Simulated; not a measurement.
**Magnetic state of Mn3GaC from several starts**

Does Mn3GaC prefer parallel or opposed moments?

Program: an electronic-structure code. Level of theory: PBEsol; plane-wave spin-polarised DFT, collinear, PAW, self-consistent single point; PAW set soft_1. Results are calculated unless marked as measured.

### 1. Starting point

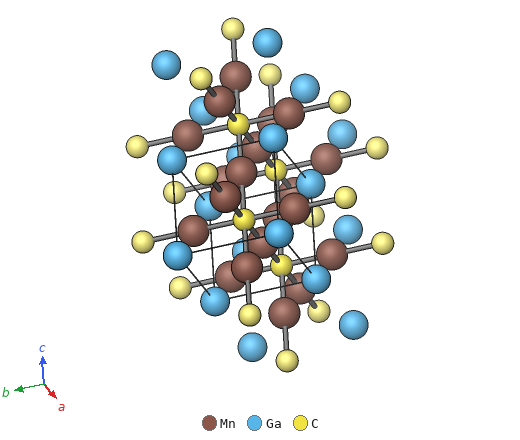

The starting structure, seen from a free direction (manganese brown, gallium blue, carbon yellow). 2×1×2 cells are drawn. Some periodic images of atoms are drawn too.

### 2. Run 1 (ferro +++)

The first start has every moment pointing the same way.

input.yaml

```yaml
crystal:
  lattice:
    - [3.896, 0.0, 0.0]
    - [0.0, 3.896, 0.0]
    - [0.0, 0.0, 3.896]
  atoms:
    - { symbol: Mn, position: [0.0, 0.5, 0.5], spin: 3.5 }
    - { symbol: Mn, position: [0.5, 0.0, 0.5], spin: 3.5 }
    - { symbol: Mn, position: [0.5, 0.5, 0.0], spin: 3.5 }
    - { symbol: Ga, position: [0.0, 0.0, 0.0] }
    - { symbol: C, position: [0.5, 0.5, 0.5] }
magnetization:
  spin_polarized: true
kpoints:
  mp_grid: { grid: [10, 10, 10] }
hamiltonian:
  xc: pbesol
  pseudopotentials: { kind: paw, paw: { folder: soft_1 }, xc_functional: pbe }
scf:
  occupations: { method: fermi_dirac, width: 0.1 }
  lower_state_search: "off"
checkpoint:
  write: ground.run
  compress: false
  write_wavefunctions: false
  write_every: 100000
```

Launch:

```
$ dft run input.yaml --threads 4 --pin off --max-ram 8192MiB --backend cpu --events-out ev --progress --plain --runs-dir out
```

Numbers of over 12 decimals in the logs are rounded to 6 here.

Output:

```text
Engine: dft, aarch64-unknown-linux-gnu
Pseudopotentials: kind: paw
Pseudopotential: Mn, paw, valence charge 15, recommended cutoff 420 eV (normal), soft_1/Mn.paw
Pseudopotential: Ga, paw, valence charge 13, recommended cutoff 420 eV (normal), soft_1/Ga.paw
Pseudopotential: C, paw, valence charge 4, recommended cutoff 420 eV (normal), soft_1/C.paw
Functional definition: PBEsol
  exchange = pbesol_x
  correlation = pbesol_c
Crystal: 5 atoms, lattice volume = 59.137 Å³
Basis set: ecut = 420 eV, 1189 PW (Γ)
Bands: 44, of which v1, the nominal top of the filled ones, is band 31 counted from 1 (30 counted from 0)
Symmetry: 48 space group operations
Space group: Pm-3m (ITA 221), of the structure as read, at distance tolerance 3.9e-5 Å
Magnetic group: BNS 221.92 (UNI 1594), of the structure as read, at distance tolerance 3.9e-5 Å
k-points: 56 of 1000
Non-local potential: Mn, projectors of the file, l = 0: 3, l = 1: 2, l = 2: 3, l = 3: 1
Non-local potential: Ga, projectors of the file, l = 0: 2, l = 1: 2, l = 2: 3, l = 3: 1
Non-local potential: C, projectors of the file, l = 0: 2, l = 1: 2, l = 2: 1
PAW form: soft (Blöchl's): semilocal exchange-correlation on the pseudo side does not see the compensation charge
PAW frozen core: Mn, regenerated for the run's functional, and the local potential with it (the file was generated under x = pbe(κ = 0.804, μ = 0.219515), c = pbe(β = 0.066725))
PAW frozen core: Ga, regenerated for the run's functional, and the local potential with it (the file was generated under x = pbe(κ = 0.804, μ = 0.219515), c = pbe(β = 0.066725))
PAW frozen core: C, regenerated for the run's functional, and the local potential with it (the file was generated under x = pbe(κ = 0.804, μ = 0.219515), c = pbe(β = 0.066725))
PAW one-centre angular grid: Mn, 590 points (default); XC on 64 Gauss nodes
PAW one-centre angular grid: Ga, 590 points (default); XC on 64 Gauss nodes
PAW one-centre angular grid: C, 110 points (default); XC on 64 Gauss nodes
Initial density: superposition of atomic densities (chi_scale 0.1, normalization cell, long waves kept (reshape's long-wave potential 0.01 eV rms))
Starting moments: Σ|m| = 10.5 μB on 3 of 5 sites
Initial wavefunctions: pseudopotential atomic-orbital guess
Functional: x = pbesol(κ = 0.804, μ = 0.123457), c = pbesol(β = 0.046)
SCF iter   1: F=—  HF=-15596.954987 eV  |F-HF|=—  |Δ(HF+E_count)|=         —  Δρ=5.28e-2 (↑3.82e-2 ↓5.28e-2)  dr2=3.82e0  dr2_m=6.65e-1  M=8.330 μB ∫|m|=8.919 μB  β_m=0.30  ethr=3.10e-3  ⟨swp⟩=6.3  Hψ=16392  notcnv=0
preconditioner: auto → Kerker (q_TF=auto, 2.750 Å⁻¹)  [metal: Δε(μ)=0.002 eV  Ē_g=10.689 eV  σ=0.100 eV  W_gap=0.01  n_scr=18 (ndim 8)  ℏωp=29.8 eV  f_vac=0.000  D(μ)=4.16/eV (n_scr^D=32)]
spin=Collinear: Kerker preconditioning applied to the charge; magnetization (m = ρ↑ − ρ↓) channel mixes plain (no charge-response kernel on spin).
SCF iter   2: F=—  HF=-15596.563557 eV  |F-HF|=—  |Δ(HF+E_count)|=   3.91e-1  Δρ=4.73e-2 (↑3.46e-2 ↓4.73e-2)  dr2=1.79e0  dr2_m=7.02e-1  M=8.184 μB ∫|m|=8.855 μB  β_m=0.30  ethr=3.10e-3  ⟨swp⟩=2.0  Hψ=6789  notcnv=0  defer=266
Mixer restart at iter 2: flushing history
spin-set hold released at iteration 2 (the charge has settled, or the pull on large starting moments outlasts its swing): the magnetisation degrees of freedom join the quasi-Newton model from the next iteration; the mixer history was flushed
SCF iter   3: F=—  HF=-15596.488077 eV  |F-HF|=—  |Δ(HF+E_count)|=   7.55e-2  Δρ=4.05e-2 (↑3.13e-2 ↓4.05e-2)  dr2=8.86e-1  dr2_m=6.00e-1  M=7.854 μB ∫|m|=8.586 μB  β_m=0.47  ethr=2.89e-3  ⟨swp⟩=2.0  Hψ=5612  notcnv=0  defer=266
SCF iter   4: F=—  HF=-15596.574918 eV  |F-HF|=—  |Δ(HF+E_count)|=   8.68e-2  Δρ=2.42e-2 (↑2.42e-2 ↓2.34e-2)  dr2=8.60e-2  dr2_m=2.98e-1  M=6.737 μB ∫|m|=7.614 μB  β_m=0.54  ethr=1.43e-3  ⟨swp⟩=2.0  Hψ=6662  notcnv=0  defer=267
SCF iter   5: F=—  HF=-15596.697119 eV  |F-HF|=—  |Δ(HF+E_count)|=   1.22e-1  Δρ=8.70e-3 (↑8.70e-3 ↓7.59e-3)  dr2=9.69e-3  dr2_m=3.22e-2  M=5.908 μB ∫|m|=6.743 μB  β_m=0.71  ethr=1.39e-4  ⟨swp⟩=2.1  Hψ=8487  notcnv=0  defer=267
SCF iter   6: F=—  HF=-15596.705542 eV  |F-HF|=—  |Δ(HF+E_count)|=   8.42e-3  Δρ=4.81e-3 (↑4.81e-3 ↓3.26e-3)  dr2=7.69e-3  dr2_m=6.53e-3  M=5.524 μB ∫|m|=6.289 μB  β_m=0.70  ethr=1.56e-5  ⟨swp⟩=2.9  Hψ=9700  notcnv=0  defer=244
SCF iter   7: F=—  HF=-15596.702380 eV  |F-HF|=—  |Δ(HF+E_count)|=   3.16e-3  Δρ=2.76e-3 (↑1.45e-3 ↓2.76e-3)  dr2=1.39e-3  dr2_m=2.25e-3  M=5.463 μB ∫|m|=6.185 μB  β_m=0.85  ethr=1.24e-5  ⟨swp⟩=2.0  Hψ=6115  notcnv=0  defer=244
SCF iter   8: F=—  HF=-15596.705086 eV  |F-HF|=—  |Δ(HF+E_count)|=   2.71e-3  Δρ=1.86e-3 (↑1.86e-3 ↓9.08e-4)  dr2=1.07e-3  dr2_m=9.66e-4  M=5.302 μB ∫|m|=5.996 μB  β_m=0.89  ethr=2.24e-6  ⟨swp⟩=2.0  Hψ=6256  notcnv=0  defer=244
SCF iter   9: F=—  HF=-15596.705909 eV  |F-HF|=—  |Δ(HF+E_count)|=   8.23e-4  Δρ=1.34e-3 (↑1.34e-3 ↓9.18e-4)  dr2=2.16e-3  dr2_m=2.89e-5  M=5.207 μB ∫|m|=5.877 μB  β_m=0.74  ethr=1.72e-6  ⟨swp⟩=2.1  Hψ=8800  notcnv=0  defer=244
SCF iter  10: F=—  HF=-15596.705504 eV  |F-HF|=—  |Δ(HF+E_count)|=   4.05e-4  Δρ=1.46e-4 (↑1.46e-4 ↓1.41e-4)  dr2=3.67e-5  dr2_m=4.45e-6  M=5.166 μB ∫|m|=5.830 μB  β_m=0.87  ethr=1.72e-6  ⟨swp⟩=2.4  Hψ=6848  notcnv=0  defer=244
SCF iter  11: F=—  HF=-15596.705510 eV  |F-HF|=—  |Δ(HF+E_count)|=   6.44e-6  Δρ=8.44e-5 (↑8.44e-5 ↓5.76e-5)  dr2=8.10e-6  dr2_m=1.50e-6  M=5.157 μB ∫|m|=5.820 μB  β_m=0.91  ethr=5.93e-8  ⟨swp⟩=2.4  Hψ=7310  notcnv=0  defer=244
SCF iter  12: F=—  HF=-15596.705509 eV  |F-HF|=—  |Δ(HF+E_count)|=   6.83e-7  Δρ=2.00e-5 (↑2.00e-5 ↓1.19e-5)  dr2=2.07e-7  dr2_m=6.41e-8  M=5.151 μB ∫|m|=5.813 μB  β_m=0.89  ethr=1.31e-8  ⟨swp⟩=2.1  Hψ=6098  notcnv=0  defer=244
iter 13 met the thresholds in force, and the SCF goes on: an eigenvalue changes by 0.64 meV, over its tolerance of 0.50 meV (output.eigenvalues, Limitations)
SCF iter  13: F=-15596.705509 eV  HF=-15596.705509 eV  |F-HF|=3.44e-8  |Δ(HF+E_count)|=   7.54e-9  Δρ=1.24e-5 (↑1.24e-5 ↓3.26e-6)  dr2=6.40e-8  dr2_m=2.45e-8  M=5.151 μB ∫|m|=5.814 μB  β_m=0.94  ethr=1.61e-10  ⟨swp⟩=2.3  Hψ=9025  notcnv=0
SCF iter  14: F=-15596.705509 eV  HF=-15596.705509 eV  |F-HF|=3.20e-10  |Δ(HF+E_count)|=   7.16e-9  Δρ=9.08e-7 (↑9.08e-7 ↓7.44e-7)  dr2=5.60e-10  dr2_m=2.32e-10  M=5.152 μB ∫|m|=5.814 μB  ethr=1.03e-10  ⟨swp⟩=1.0  Hψ=11945  notcnv=0
SCF 1 converged in 14 iterations: F = -15596.705509 eV  dr2 = 5.60e-10
  greatest PAW one-centre occupation: 1.001 electrons in one spin orbital (limit 2), on the Mn atom at site 2 (counted from 0), in its partial waves of l = 1
SCF converged after 14 iterations
an eigenvalue changed by more than its tolerance at an iteration that met the thresholds in force, so the SCF went on 1 time: the last check found none over its tolerance
Magnetization: 5.1517 μB (33.5758 up, 28.4242 down)
Absolute magnetization: 5.8099 μB (∫|ρ↑−ρ↓|, with the PAW one-centre terms)
Spin contamination: 0.0932 ħ² per cell (⟨S²⟩ above its minimum at these occupations)
Per-site moments (μB) at R_I (Å): [(1.576603, 0.80355), (1.576603, 0.80355), (1.576603, 0.80355), (-0.103757, 1.136391), (-0.141911, 0.80355)]
Free energy (F): -15596.705509 eV
Harris-Foulkes:  -15596.705509 eV  (|F-HF|=3.20e-10)
Internal energy: -15596.529575 eV  (E = F + TS)
E sigma→0 (E₀):  -15596.617542 eV
Entropy (-TS):   -0.175935 eV (-35.187 meV/atom)
Fermi energy:    15.210223 eV
--- Per-component energies (eV) ---
  E_band       = -635.500226
  E_kinetic    = 1156.293574
  E_local      = -7386.477779  (includes V_loc(G=0)·N_el)
  E_nonlocal   = 1307.825528
  E_hartree    = 3140.828463
  E_xc         = -436.205440
  E_vxc        = -533.433851  (∫ρ·V_xc dr)
  E_paw        = -5940.184712  (= ΣΔE_a)
  E_vpaw       = -1461.364169  (= ΣTr[D̂ρ^β])
  E_aug_tail   = 0.000122  (compensation charges beyond the density's cutoff)
  E_ewald      = -7440.002362
  E_core_change = 1.393031  (= ΣΔE_core)
  E_smearing   = -0.175935  (= −TS)
  E_closure    = 0.000000  (closes the sum)
  Σ components = -15596.705509   (vs F -15596.705509, Δ=0.00e0)
```

Run time: 5.1 s. Hardware: 4 threads of Arm Neoverse V2, shared host; peak memory 0.47 GiB.

The column dr2 measures how far the density is from self-consistency, as an energy; F and HF (Harris–Foulkes) agree once it is small.

Site moment by atom:

```
atom  site moment (μB)
 Mn1              1.58
 Mn2              1.58
 Mn3              1.58
 Ga4             -0.10
  C5             -0.14
```

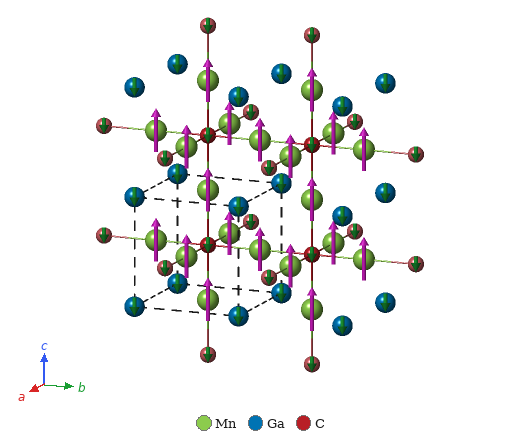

Site moment as arrows, the longest 1.58 μB. Up and down stand for the sign. Arrows give size and sign along the axis of quantisation, drawn up and down the page. Each arrow also spans its atom, so small moments look longer than they are. The two directions have two colours. 1×2×2 cells are drawn. Some periodic images of atoms are drawn too.

The run ends ferromagnetic, with moments up to 1.58 μB.

### 3. Order 2, typed as ferri ++−

Opposed moments come next; the k mesh has the same density, so that energies compare.

Edit input.yaml of step 2 so:

```diff
@@ -8,3 +8,3 @@
     - { symbol: Mn, position: [0.5, 0.0, 0.5], spin: 3.5 }
-    - { symbol: Mn, position: [0.5, 0.5, 0.0], spin: 3.5 }
+    - { symbol: Mn, position: [0.5, 0.5, 0.0], spin: -3.5 }
     - { symbol: Ga, position: [0.0, 0.0, 0.0] }
```

Output:

```text
[...]
Crystal: 5 atoms, lattice volume = 59.137 Å³
Basis set: ecut = 420 eV, 1189 PW (Γ)
Bands: 44, of which v1, the nominal top of the filled ones, is band 31 counted from 1 (30 counted from 0)
Symmetry: 16 space group operations
[...]
k-points: 126 of 1000
[...]
Starting moments: Σ|m| = 10.5 μB on 3 of 5 sites
[...]
SCF iter   1: F=—  HF=-15596.972215 eV  |F-HF|=—  |Δ(HF+E_count)|=         —  Δρ=5.03e-2 (↑4.42e-2 ↓5.03e-2)  dr2=4.43e0  dr2_m=6.98e-1  M=2.846 μB ∫|m|=8.878 μB  β_m=0.30  ethr=3.10e-3  ⟨swp⟩=5.5  Hψ=36182  notcnv=0  defer=187
[...]
SCF iter  17: F=-15596.624301 eV  HF=-15596.624301 eV  |F-HF|=2.08e-8  |Δ(HF+E_count)|=   6.47e-8  Δρ=4.54e-6 (↑4.54e-6 ↓4.19e-6)  dr2=2.55e-8  dr2_m=2.60e-9  M=0.633 μB ∫|m|=5.707 μB  ethr=1.61e-10  ⟨swp⟩=2.0  Hψ=25091  notcnv=0
SCF 1 converged in 17 iterations: F = -15596.624301 eV  dr2 = 2.55e-8
[...]
SCF converged after 17 iterations
Magnetization: 0.6330 μB (31.3165 up, 30.6835 down)
Absolute magnetization: 5.7109 μB (∫|ρ↑−ρ↓|, with the PAW one-centre terms)
[...]
Per-site moments (μB) at R_I (Å): [(1.318478, 0.80355), (1.318478, 0.80355), (-2.016179, 0.80355), (-0.031513, 1.136391), (-0.024483, 0.80355)]
Free energy (F): -15596.624301 eV
[...]
Internal energy: -15596.474380 eV  (E = F + TS)
E sigma→0 (E₀):  -15596.549341 eV
Entropy (-TS):   -0.149921 eV (-29.984 meV/atom)
Fermi energy:    15.189458 eV
[...]
```

Run time: 12 s. Hardware: 4 threads; peak memory 0.67 GiB.

Site moment by atom:

```
atom  site moment (μB)
 Mn1              1.32
 Mn2              1.32
 Mn3             -2.02
 Ga4             -0.03
  C5             -0.02
```

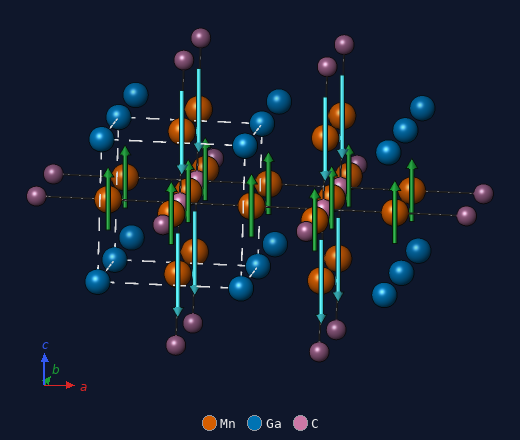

Site moment as arrows, the longest 2.02 μB. Up and down stand for the sign. Arrows give size and sign along the axis of quantisation, drawn up and down the page. The two directions have two colours. 2×2×1 cells are drawn. Some periodic images of atoms are drawn too.

The run ends ferrimagnetic, with moments up to 2.02 μB, 16.2 meV an atom above the first run in free energy.

### 4. Order 3, typed as antiferro q=(0,0,1/2) +−−++−

Wavevectors q are in fractions of the reciprocal vectors of the first cell as typed.

This order needs a doubled cell of 10 atoms.

input.yaml, the sections that differ from step 3:

```yaml
crystal:
  lattice:
    - [3.896, 0.0, 0.0]
    - [0.0, 3.896, 0.0]
    - [0.0, 0.0, 7.792]
  atoms:
    - { symbol: Mn, position: [0.0, 0.5, 0.25], spin: 3.5 }
    - { symbol: Mn, position: [0.0, 0.5, 0.75], spin: -3.5 }
    - { symbol: Mn, position: [0.5, 0.0, 0.25], spin: -3.5 }
    - { symbol: Mn, position: [0.5, 0.0, 0.75], spin: 3.5 }
    - { symbol: Mn, position: [0.5, 0.5, 0.0], spin: 3.5 }
    - { symbol: Mn, position: [0.5, 0.5, 0.5], spin: -3.5 }
    - { symbol: Ga, position: [0.0, 0.0, 0.0] }
    - { symbol: Ga, position: [0.0, 0.0, 0.5] }
    - { symbol: C, position: [0.5, 0.5, 0.25] }
    - { symbol: C, position: [0.5, 0.5, 0.75] }
kpoints:
  mp_grid: { grid: [10, 10, 5] }
# magnetization, hamiltonian, scf, checkpoint: as in step 3
```

Output:

```text
[...]
Crystal: 10 atoms, lattice volume = 118.273 Å³
Basis set: ecut = 420 eV, 2355 PW (Γ)
Bands: 87, of which v1, the nominal top of the filled ones, is band 62 counted from 1 (61 counted from 0)
Symmetry: 8 space group operations
[...]
k-points: 63 of 500 (time reversal used)
[...]
Starting moments: Σ|m| = 21 μB on 6 of 10 sites
[...]
Free energy (F): -31193.257716 eV
[...]
Internal energy: -31192.946886 eV  (E = F + TS)
E sigma→0 (E₀):  -31193.102301 eV
Entropy (-TS):   -0.310830 eV (-31.083 meV/atom)
Fermi energy:    15.203967 eV
[...]
[key lines of the parts left out:]
SCF converged after 19 iterations
Magnetization: 0.0000 μB (62.0000 up, 62.0000 down)
```

It took 26 s on 4 threads; peak memory 0.98 GiB; 1.7 min of CPU time.

Site moment by atom:

```
atom  site moment (μB)
 Mn1              1.93
 Mn2             -1.93
 Mn3             -1.93
 Mn4              1.93
 Mn5              1.10
 Mn6             -1.10
 Ga7             -0.03
 Ga8              0.03
  C9              0.00
 C10              0.00
```

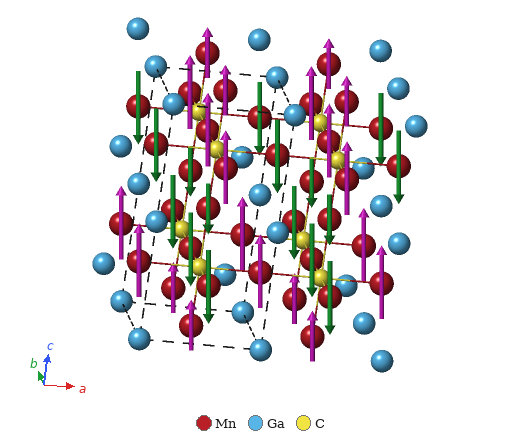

Site moment as arrows, the longest 1.93 μB. Up and down stand for the sign. Arrows give size and sign along the axis of quantisation, drawn up and down the page. The two directions have two colours. 2×2×1 cells are drawn. Some periodic images of atoms are drawn too.

The run ends antiferromagnetic, with moments up to 1.93 μB, 15.3 meV an atom above the first run in free energy.

[end of part 1 of 2]

[Logs and program files are shortened in this print: banners, set-up blocks, solver, clock and traceback lines can be left out without a mark of their own.]

[Logs are printed without paths, hosts, clocks, repeated set-up lines and the standing remarks that a program may print on its own settings, such as how far it seeks lower states.]

[Hosts, paths, dates, database ids (printed as entryN), source tags and the programs' standing remarks are cut or masked in the printed files.]

[Where a cell is said to come from a database of computed structures, the database is the Materials Project.]
